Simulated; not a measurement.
Single-point calculation, with input and output: Ta4N4

Ta4N4, multiplicity 3, computed with UKS PBE0-D4/def2-TZVP.

The geometry comes from this level: PBE0-D4/def2-SVP.

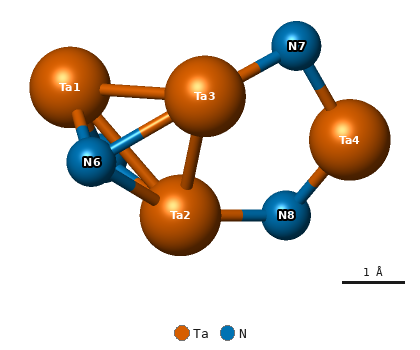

*The structure (ball-and-stick view, seen at a tilt; atoms are numbered from 1 in the order of the input). Sticks mark near contacts.*

Bond lengths as drawn: N–Ta 1.84 to 2.30 Å and Ta–Ta 2.63 to 2.75 Å.

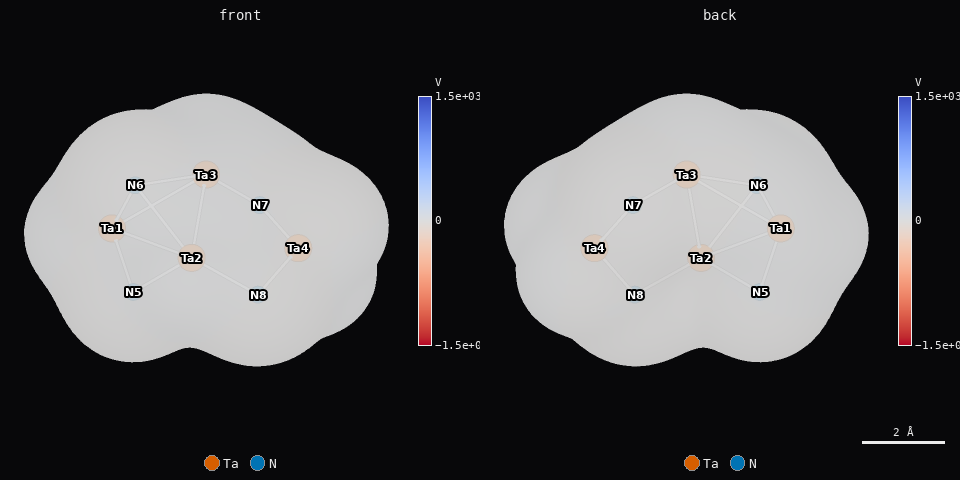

*The molecular electrostatic potential painted on the density surface at 0.002 e/bohr³, seen at a tilt and from behind; red is negative and blue positive.*

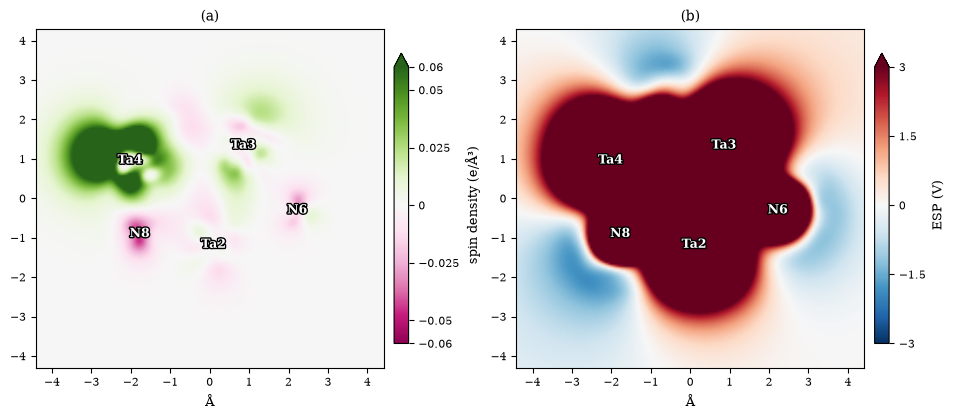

*(a) spin density (α minus β); (b) electrostatic potential on the plane of atoms Ta3, Ta2 and N8.*

The unpaired spin (2 electrons) lies mostly on Ta4 (about 1.7), Ta3 (about 0.1) and Ta1 (about 0.1), in electrons by Hirshfeld's partition.

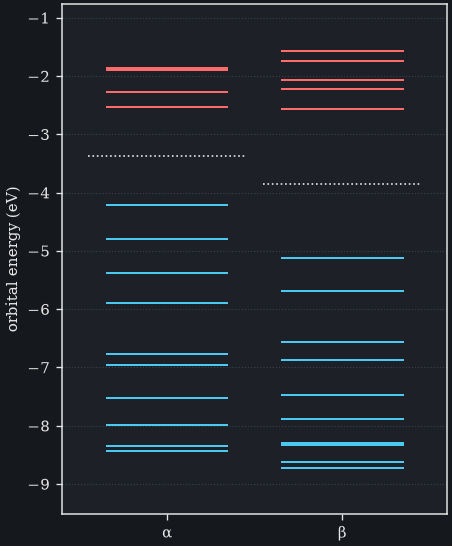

*Orbital energies near the frontier for α and β spins; the dotted line parts filled from empty levels, and levels within 0.02 eV of each other stand side by side.*

α: highest filled −4.20 eV, lowest empty −2.54 eV, 1.66 eV apart; β: highest filled −5.13 eV, lowest empty −2.57 eV, 2.56 eV apart.

The input and output of the run follow.

Input:
```yaml
crystal:
  periodic: [false, false, false]
  atoms:
    - {symbol: Ta, position_ang: [-2.173087, 0.006421, -0.556790]}
    - {symbol: Ta, position_ang: [0.402159, -0.924193, -0.816654]}
    - {symbol: Ta, position_ang: [-0.473026, -0.057001, 1.504920]}
    - {symbol: Ta, position_ang: [2.148843, 0.954414, 0.768031]}
    - {symbol: N, position_ang: [-0.944286, -0.095320, -1.921929]}
    - {symbol: N, position_ang: [-1.520388, -1.483004, 0.305390]}
    - {symbol: N, position_ang: [0.548267, 1.526987, 1.611209]}
    - {symbol: N, position_ang: [2.011527, 0.071685, -0.894165]}
basis:
  gaussian: {orbitals: def2-TZVP, initial_orbitals: start.molden}
magnetization: {spin_polarized: true, initial_magnetization: 2}
hamiltonian: {xc: pbe0, dispersion: d4}
scf: {omitted_lower_state_checks: [starts]}
output: {orbitals: {seedname: orbitals}}
```

Run as:
```bash
dft run in.yaml --threads 4 --pin off --events-out ev --progress --plain --max-ram 4787MiB
```

Output:
```
Functional definition: PBE0
  name "PBE0"
  cite "Adamo & Barone, J. Chem. Phys. 110, 6158 (1999) doi:10.1063/1.478522"
  cite "Perdew, Burke & Ernzerhof, Phys. Rev. Lett. 77, 3865 (1996) doi:10.1103/PhysRevLett.77.3865"
  parent pbe
  parameter a = 0.25
  parameter kappa = 0.804
  parameter beta = 0.06672455060314922
  exchange = (1 - a)*pbe_x(kappa = kappa, mu = beta*pi^2/3) + a*exact_x
  correlation = pbe_c(beta = beta)
these checks for a lower state are left out or cut short: starts
2252 factors; their error is unknown
mean field evaluation 1: about -12157.5683 eV, gradient 1.1e2 eV
mean field evaluation 2: about -12162.0185 eV, gradient 4.8e0 eV
mean field evaluation 4: about -12162.4094 eV, gradient 4.8e-1 eV
mean field evaluation 8: about -12162.4307 eV, gradient 1.5e-3 eV
mean field evaluation 16: about -12162.4306 eV, gradient 7.2e-6 eV
mean field -12162.43064216 eV, -446.9610821078 hartree, gradient 7.2e-6 eV, S^2 2.044586; 0 other end points of the search recorded, 0 dependent functions left out
reference -12162.43068210 eV, -446.9610835757 hartree; 41, 39 occupied and 243, 245 virtual orbitals, 2252 factors
Total energy: -12162.75623013 eV, -446.9730472451 hartree
Checks for a lower state left out: starts
```

Results in brief:

| quantity | value |
| --- | --- |
| outcome | converged |
| total energy | −12162.7562 eV |
| mean-field energy | −12162.4307 eV |
| dispersion energy | −0.3255 eV |
| ⟨S²⟩ | 2.045 |
| SCF solution under orbital rotations | stable |
| HOMO (either spin) | −4.20 eV |
| LUMO (either spin) | −2.57 eV |
| hardware | 4 threads of Arm Neoverse V1, 23 GiB of memory available, shared host |
| wall time | 2.3 min (CPU time 8.9 min) |
| peak memory | 1.5 GiB |
